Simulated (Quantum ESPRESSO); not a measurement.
# Monolayer ZrS3: surface electronic structure, part 2 of 6

Aim: the bands that angle-resolved photoemission would see on monolayer ZrS3, and the vacuum level.

Quantum ESPRESSO 7.5; DFT, PBEsol, plane waves, ultrasoft GBRV pseudopotentials, scalar-relativistic.

So far, gap on the k-mesh (eV): step 2 (the crystal that the slab is cut from) 1.05.

## (3) Relaxing the atoms

System of this step: ZrS3. The cell holds 8 atoms: 6 S and 2 Zr. Cell: a = 5.178 Å, b = 3.652 Å, c = 20.912 Å, α = 90.0°, β = 90.0°, γ = 90.0°. It derives from ZrS3. How the cell was made: sheets cut from a layered crystal; 1 sheet. Regions: L1, 2 atoms (2 S); L2, 1 atom (1 Zr); L3, 1 atom (1 S); in, 2 atoms (1 S and 1 Zr); rest, 2 atoms (2 S). Vacuum lies along c.

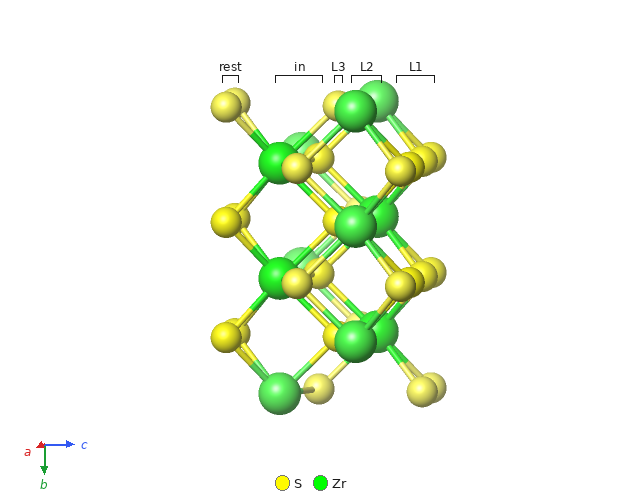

The cell of this step (sulfur yellow, zirconium green). 1×2×1 cells are drawn. Some periodic images of atoms are drawn too.

Levels and vacuum steps follow bond lengths, so the atoms are relaxed first. A dispersion term is on.

The input, relax.in:

```
&control
  calculation = 'vc-relax'
  prefix = 'pes'
  outdir = './tmp'
  pseudo_dir = './pp'
  tprnfor = .true.
  nstep = 45
  forc_conv_thr = 0.00117
/
&system
  ibrav = 0
  nat = 8
  ntyp = 2
  ecutwfc = 40.0
  ecutrho = 200.0
  occupations = 'smearing'
  nbnd = 38
  smearing = 'fd'
  degauss = 0.00147
  vdw_corr = 'dft-d3'
  dftd3_version = 4
/
&electrons
  conv_thr = 8e-09
  mixing_beta = 0.3
  electron_maxstep = 120
  mixing_mode = 'local-TF'
/
&ions
/
&cell
  cell_dofree = '2Dxy'
/
ATOMIC_SPECIES
S 32.0600 s_pbesol_v1.4.uspp.F.UPF
Zr 91.2240 zr_pbesol_v1.uspp.F.UPF
CELL_PARAMETERS angstrom
 5.178484273 0.000000000 0.000000000
 0.000000000 3.651624660 0.000000000
 0.000000000 0.000000000 20.912011088
ATOMIC_POSITIONS crystal
S 0.936644859 0.250000000 0.641354437
S 0.334358237 0.250000000 0.641231533
Zr 0.135204167 0.750000000 0.566202091
S 0.635296352 0.750000000 0.523026102
S 0.135250859 0.250000000 0.476973898
Zr 0.635343044 0.250000000 0.433797909
S 0.436188974 0.750000000 0.358768467
S 0.833902352 0.750000000 0.358645563
K_POINTS automatic
4 6 1 0 0 0
```

Command:

```
$ OMP_NUM_THREADS=1 mpirun -n 8 pw.x -nk 2 -in relax.in > relax.out
```

The program printed:

```text
[banner, memory and clock lines left out]
Program PWSCF v.7.5 starts

          URL

     Message from routine setup:
     using ibrav=0 with symmetry is DISCOURAGED, use correct ibrav instead

     bravais-lattice index     =            0
     lattice parameter (alat)  =       9.7859  a.u.
     unit-cell volume          =    2668.5859 (a.u.)^3
     number of atoms/cell      =            8
     number of atomic types    =            2
     number of electrons       =        60.00
     number of Kohn-Sham states=           38
     kinetic-energy cutoff     =      40.0000  Ry
     charge density cutoff     =     200.0000  Ry
     scf convergence threshold =      8.0E-09
     mixing beta               =       0.3000
     number of iterations used =            8  local-TF  mixing
     energy convergence thresh.=      1.0E-04
     force convergence thresh. =      1.2E-03
     press convergence thresh. =      5.0E-01
     Exchange-correlation= SLA  PW   PSX  PSC
                           (   1   4  10   8   0   0   0)
     nstep                     =           45

     celldm(1)=   9.785917  celldm(2)=   0.000000  celldm(3)=   0.000000
     celldm(4)=   0.000000  celldm(5)=   0.000000  celldm(6)=   0.000000

     crystal axes: (cart. coord. in units of alat)
               a(1) = (   1.000000   0.000000   0.000000 )
               a(2) = (   0.000000   0.705153   0.000000 )
               a(3) = (   0.000000   0.000000   4.038249 )

     reciprocal axes: (cart. coord. in units 2 pi/alat)
               b(1) = (  1.000000  0.000000  0.000000 )
               b(2) = (  0.000000  1.418132  0.000000 )
               b(3) = (  0.000000  0.000000  0.247632 )

     PseudoPot. # 1 for S  read from file:
     ./pp/s_pbesol_v1.4.uspp.F.UPF
     Pseudo is Ultrasoft + core correction, Zval =  6.0
     Generated by new atomic code, or converted to UPF format
     Using radial grid of  907 points,  6 beta functions with:
                l(1) =   0
                l(2) =   0
                l(3) =   1
                l(4) =   1
                l(5) =   2
                l(6) =   2
     Q(r) pseudized with  8 coefficients,  rinner =    1.300   1.300   1.300
                                                       1.300   1.300

     PseudoPot. # 2 for Zr read from file:
     ./pp/zr_pbesol_v1.uspp.F.UPF
     Pseudo is Ultrasoft + core correction, Zval = 12.0
     Generated by new atomic code, or converted to UPF format
     Using radial grid of  887 points,  6 beta functions with:
                l(1) =   0
                l(2) =   0
                l(3) =   1
                l(4) =   1
                l(5) =   2
                l(6) =   2
     Q(r) pseudized with  6 coefficients,  rinner =    1.200   1.200   1.200
                                                       1.200   1.200

     atomic species   valence    mass     pseudopotential
     S                 6.00    32.06000     S ( 1.00)
     Zr               12.00    91.22400     Zr( 1.00)

      2 Sym. Ops. (no inversion) found ( 1 have fractional translation)

   Cartesian axes

     site n.     atom                  positions (alat units)
         1        S      tau(   1) = (   0.9366449   0.1762883   2.5899492  )
         2        S      tau(   2) = (   0.3343582   0.1762883   2.5894529  )
         3        Zr     tau(   3) = (   0.1352042   0.5288649   2.2864653  )
         4        S      tau(   4) = (   0.6352964   0.5288649   2.1121099  )
         5        S      tau(   5) = (   0.1352509   0.1762883   1.9261396  )
         6        Zr     tau(   6) = (   0.6353430   0.1762883   1.7517842  )
         7        S      tau(   7) = (   0.4361890   0.5288649   1.4487966  )
         8        S      tau(   8) = (   0.8339024   0.5288649   1.4483002  )

     DFT-D3 Dispersion Correction (3-body terms):
       Reference C6 values for interpolation:

         atom   Coordination number   C6
         S          0.000           268.01
         S          0.995           261.99
         S          1.990           251.62
         Zr         0.000          3645.44
         Zr         1.935          1137.36
         Zr         3.911           917.38

       Values used:

         atom   Coordination number  R0_AB[au]  C6      C8
         S          3.218            3.128    251.62  12327.25
         S          3.219            3.128    251.62  12327.25
         Zr         9.488            3.836    917.38 152111.45
         S          4.308            3.128    251.62  12327.25
         S          4.308            3.128    251.62  12327.25
         Zr         9.488            3.836    917.38 152111.45
         S          3.219            3.128    251.62  12327.25
         S          3.218            3.128    251.62  12327.25

         Molecular C6 ( Ry / a.u.^6 ) =     24155.95

     number of k points=    12  Fermi-Dirac smearing, width (Ry)=  0.0015
                       cart. coord. in units 2pi/alat
        k(    1) = (   0.0000000   0.0000000   0.0000000), wk =   0.0833333
        k(    2) = (   0.0000000   0.2363553   0.0000000), wk =   0.1666667
        k(    3) = (   0.0000000   0.4727105   0.0000000), wk =   0.1666667
        k(    4) = (   0.0000000  -0.7090658   0.0000000), wk =   0.0833333
        k(    5) = (   0.2500000   0.0000000   0.0000000), wk =   0.1666667
        k(    6) = (   0.2500000   0.2363553   0.0000000), wk =   0.3333333
        k(    7) = (   0.2500000   0.4727105   0.0000000), wk =   0.3333333
        k(    8) = (   0.2500000  -0.7090658   0.0000000), wk =   0.1666667
        k(    9) = (  -0.5000000   0.0000000   0.0000000), wk =   0.0833333
        k(   10) = (  -0.5000000   0.2363553   0.0000000), wk =   0.1666667
        k(   11) = (  -0.5000000   0.4727105   0.0000000), wk =   0.1666667
        k(   12) = (  -0.5000000  -0.7090658   0.0000000), wk =   0.0833333

     Dense  grid:   127283 G-vectors     FFT dimensions: (  45,  32, 180)

     Smooth grid:    91071 G-vectors     FFT dimensions: (  40,  30, 160)

     Initial potential from superposition of free atoms

     starting charge      59.9958, renormalised to      60.0000

     negative rho (up, down):  1.257E-01 0.000E+00
     Starting wfcs are   50 randomized atomic wfcs

     per-process dynamical memory:    47.5 Mb

     Self-consistent Calculation

     iteration #  1     ecut=    40.00 Ry     beta= 0.30
     Davidson diagonalization with overlap
     ethr =  1.00E-02,  avg # of iterations =  2.2

     Threshold (ethr) on eigenvalues was too large:
     Diagonalizing with lowered threshold

     Davidson diagonalization with overlap
[...]
Threshold (ethr) on eigenvalues was too large:
     Diagonalizing with lowered threshold

[...]
End of self-consistent calculation

          k = 0.0000 0.0000 0.0000 ( 11317 PWs)   bands (ev):

[...]
k = 0.0000 0.2422 0.0000 ( 11378 PWs)   bands (ev):

[...]
k = 0.0000 0.4844 0.0000 ( 11420 PWs)   bands (ev):

[...]
k = 0.0000-0.7267 0.0000 ( 11458 PWs)   bands (ev):

[...]
k = 0.2567 0.0000 0.0000 ( 11364 PWs)   bands (ev):

[...]
k = 0.2567 0.2422 0.0000 ( 11394 PWs)   bands (ev):

[...]
k = 0.2567 0.4844 0.0000 ( 11415 PWs)   bands (ev):

[...]
k = 0.2567-0.7267 0.0000 ( 11416 PWs)   bands (ev):

[...]
3.3147   3.3149   3.7073   3.7073   4.5632   4.5632

          k =-0.5133 0.0000 0.0000 ( 11376 PWs)   bands (ev):

[...]
1.6025   1.6034   2.9537   2.9542   3.9259   3.9270

          k =-0.5133 0.2422 0.0000 ( 11398 PWs)   bands (ev):

[...]
2.1856   2.1881   3.2894   3.2900   3.7661   3.7671

          k =-0.5133 0.4844 0.0000 ( 11430 PWs)   bands (ev):

   -48.3492 -48.3492 -26.6482 -26.6482 -26.5455 -26.5454 -26.3511 -26.3510
   -14.3819 -14.3817 -11.6894 -11.6893 -10.7831 -10.7828  -4.7082  -4.7071
    -3.9564  -3.9556  -3.4670  -3.4642  -3.0211  -3.0206  -2.8444  -2.8428
    -1.9664  -1.9630  -1.3023  -1.3017  -0.9834  -0.9825   1.5366   1.5370
     3.0988   3.1012   3.3359   3.3367   4.2993   4.3007

          k =-0.5133-0.7267 0.0000 ( 11420 PWs)   bands (ev):

   -48.3453 -48.3453 -26.7168 -26.7167 -26.5284 -26.5284 -26.3447 -26.3446
   -14.3178 -14.3176 -11.5265 -11.5264 -10.7586 -10.7584  -5.1422  -5.1421
    -3.8814  -3.8813  -3.4240  -3.4239  -3.1557  -3.1556  -2.7707  -2.7706
    -2.0818  -2.0818  -1.5900  -1.5899  -1.0561  -1.0560   1.5827   1.5830
     3.2746   3.2746   3.7120   3.7120   4.2566   4.2566

     the Fermi energy is     0.4943 ev

!    total energy              =    -343.22617850 Ry
[...]
smearing contrib. (-TS)   =      -0.00000000 Ry
     internal energy E=F+TS    =    -343.22617850 Ry

     The total energy is F=E-TS. E is the sum of the following terms:
     one-electron contribution =   -2013.76122353 Ry
     hartree contribution      =    1014.37047579 Ry
     xc contribution           =     -85.75909353 Ry
     ewald contribution        =     742.06913427 Ry
     DFT-D3 Dispersion         =      -0.14547150 Ry

     convergence has been achieved in  14 iterations

[...]
Forces acting on atoms (cartesian axes, Ry/au):

     atom    1 type  1   force =    -0.00000003    0.00000000    0.00055481
     atom    2 type  1   force =    -0.00003514    0.00000000    0.00059056
     atom    3 type  2   force =     0.00001694    0.00000000    0.00079226
     atom    4 type  1   force =     0.00000729    0.00000000   -0.00018309
     atom    5 type  1   force =    -0.00000618    0.00000000    0.00018578
     atom    6 type  2   force =    -0.00001743    0.00000000   -0.00079775
     atom    7 type  1   force =     0.00004478    0.00000000   -0.00059013
     atom    8 type  1   force =    -0.00001023    0.00000000   -0.00055244

     Total force =     0.001627     Total SCF correction =     0.000027

     Computing stress (Cartesian axis) and pressure

[...]
total   stress  (Ry/bohr**3)                   (kbar)     P=        0.40
  -0.00000752   0.00000000  -0.00000017           -1.11        0.00       -0.03
   0.00000000   0.00001061   0.00000000            0.00        1.56        0.00
  -0.00000017   0.00000000   0.00000516           -0.03        0.00        0.76

     Energy error            =      9.3E-05 Ry
     Gradient error          =      8.0E-04 Ry/Bohr
     Cell gradient error     =      1.6E+00 kbar

     number of scf cycles    =   8
     number of bfgs steps    =   7

     enthalpy           old  =    -343.2260854925 Ry
     enthalpy           new  =    -343.2261784950 Ry

     CASE: enthalpy          _new < enthalpy          _old

     new trust radius        =       0.0102795928 bohr
     new conv_thr            =            8.0E-11 Ry

     new unit-cell volume =   2537.05576 a.u.^3 (   375.95288 Ang^3 )
     density =      1.65548 g/cm^3

CELL_PARAMETERS (angstrom)
   5.040303053   0.000000000   0.000000000
   0.000000000   3.566818094   0.000000000
   0.000000000   0.000000000  20.912011088

ATOMIC_POSITIONS (crystal)
S                0.9291460280        0.2500000000        0.6396022461
S                0.3418487588        0.2500000000        0.6395064367
Zr               0.1352829432        0.7500000000        0.5652706230
S                0.6352853252        0.7500000000        0.5239685335
S                0.1352593584        0.2500000000        0.4760313516
Zr               0.6352628450        0.2500000000        0.4347297430
S                0.4287045919        0.7500000000        0.3604928544
S                0.8413989935        0.7500000000        0.3603982118

     XML data file
     NEW-OLD atomic charge density approx. for the potential
     New effective cutoffs (rho, wfc):  211.02   42.20

[...]
per-process dynamical memory:    66.7 Mb

     Self-consistent Calculation

[...]
Threshold (ethr) on eigenvalues was too large:
     Diagonalizing with lowered threshold

[...]
Davidson diagonalization with overlap
     ethr =  6.05E-10,  avg # of iterations =  2.2

     negative rho (up, down):  1.269E-01 0.000E+00

     total energy              =    -343.22620757 Ry
     estimated scf accuracy    <       0.00000019 Ry

     iteration #  5     ecut=    40.00 Ry     beta= 0.30
     Davidson diagonalization with overlap
     ethr =  3.09E-10,  avg # of iterations =  2.0

     negative rho (up, down):  1.269E-01 0.000E+00

     total energy              =    -343.22620758 Ry
     estimated scf accuracy    <       0.00000004 Ry

     iteration #  6     ecut=    40.00 Ry     beta= 0.30
     Davidson diagonalization with overlap
     ethr =  6.32E-11,  avg # of iterations =  3.6

     negative rho (up, down):  1.269E-01 0.000E+00

     total energy              =    -343.22620760 Ry
     estimated scf accuracy    <       0.00000001 Ry

     iteration #  7     ecut=    40.00 Ry     beta= 0.30
     Davidson diagonalization with overlap
     ethr =  2.14E-11,  avg # of iterations =  2.0

     negative rho (up, down):  1.269E-01 0.000E+00

     total energy              =    -343.22620760 Ry
     estimated scf accuracy    <          5.3E-09 Ry

     iteration #  8     ecut=    40.00 Ry     beta= 0.30
     Davidson diagonalization with overlap
     ethr =  8.77E-12,  avg # of iterations =  2.2

     negative rho (up, down):  1.269E-01 0.000E+00

     total energy              =    -343.22620761 Ry
     estimated scf accuracy    <          3.4E-09 Ry

     iteration #  9     ecut=    40.00 Ry     beta= 0.30
     Davidson diagonalization with overlap
     ethr =  5.59E-12,  avg # of iterations =  2.0

     negative rho (up, down):  1.269E-01 0.000E+00

     total energy              =    -343.22620762 Ry
     estimated scf accuracy    <          1.8E-09 Ry

     iteration # 10     ecut=    40.00 Ry     beta= 0.30
     Davidson diagonalization with overlap
     ethr =  3.04E-12,  avg # of iterations =  2.1

     negative rho (up, down):  1.269E-01 0.000E+00

     total energy              =    -343.22620762 Ry
     estimated scf accuracy    <          4.7E-10 Ry

     iteration # 11     ecut=    40.00 Ry     beta= 0.30
     Davidson diagonalization with overlap
     ethr =  7.86E-13,  avg # of iterations =  2.0

     negative rho (up, down):  1.269E-01 0.000E+00

     total energy              =    -343.22620762 Ry
     estimated scf accuracy    <          5.0E-10 Ry

     iteration # 12     ecut=    40.00 Ry     beta= 0.30
     Dav
```

The job ended after 5.2 min (8 MPI ranks of Arm Neoverse V2, shared host; 42 min of CPU time).

Relaxation path:

```csv
step,energy less that of the first step (eV),largest force (eV/Å),volume (Å³)
1,0.0000,0.3653,395.44
2,-0.0373,0.2927,393.00
3,-0.0728,0.2336,390.18
4,-0.1149,0.1546,385.78
5,-0.1495,0.1215,378.90
6,-0.1534,0.0960,376.38
7,-0.1545,0.0580,375.97
8,-0.1558,0.0205,375.85
9,-0.1562,0.0415,375.95
10,-0.1564,0.0459,376.01
11,-0.1566,0.0409,376.02
12,-0.1569,0.0194,375.90
13,-0.1570,0.0074,375.77
14,-0.1564,0.0075,375.77
```

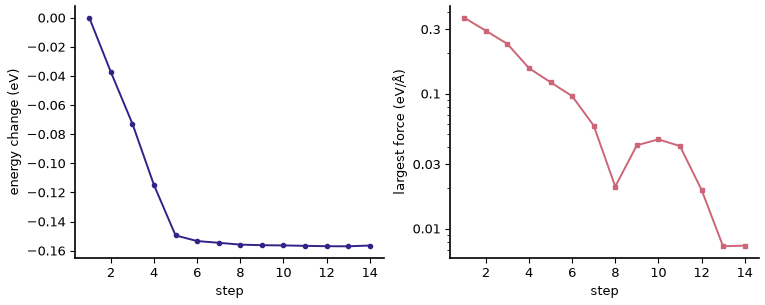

Energy and largest force along the relaxation.

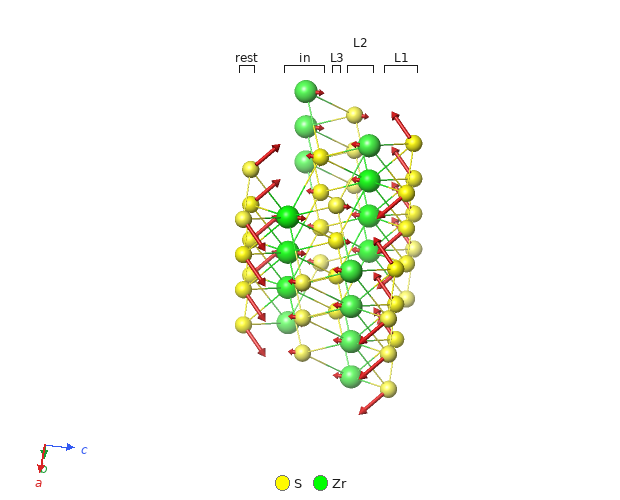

Displacements in the relaxation, exaggerated, measured against the changing cell; the longest in the cell stands for 0.05 Å. 1×3×1 cells are drawn. Some periodic images of atoms are drawn too.

| cell as run | before | after | change |
| --- | --- | --- | --- |
| a (Å) | 5.178 | 5.028 | -2.9 % |
| b (Å) | 3.652 | 3.574 | -2.1 % |

The atoms that moved most (Å, along periodic axes as changes of fractional coordinates times the final cell, across vacuum about the mean position):

```
atom      dx     dy      dz  length
  S1  -0.040  0.000  -0.034   0.053
  S8   0.040  0.000   0.034   0.053
  S2   0.040  0.000  -0.033   0.052
  S7  -0.040  0.000   0.033   0.052
 Zr6  -0.001  0.000   0.014   0.014
 Zr3   0.001  0.000  -0.014   0.014
  S5   0.000  0.000  -0.012   0.012
  S4   0.000  0.000   0.012   0.012
```

Numbers from this step:

```
free energy       : -4669.8307 eV
Fermi energy      : 0.4757 eV
pressure          : -0.01 GPa
gap on the k-mesh : 0.9347 eV
```

The relaxation ends with a largest force of 0.0075 eV/Å.

(Part 2 of 6 ends here.)

[Logs are printed without paths, hosts, clocks, repeated set-up lines and the standing remarks that a program may print on its own settings, such as how far it seeks lower states.]

[Hosts, paths, dates, database ids (printed as entryN), source tags and the programs' standing remarks are cut or masked in the printed files.]

[Maps of the electrostatic potential energy from the unnamed code leave out the sawtooth potential of an applied field or a dipole correction, so their vacuum need not be flat; work functions include it.]
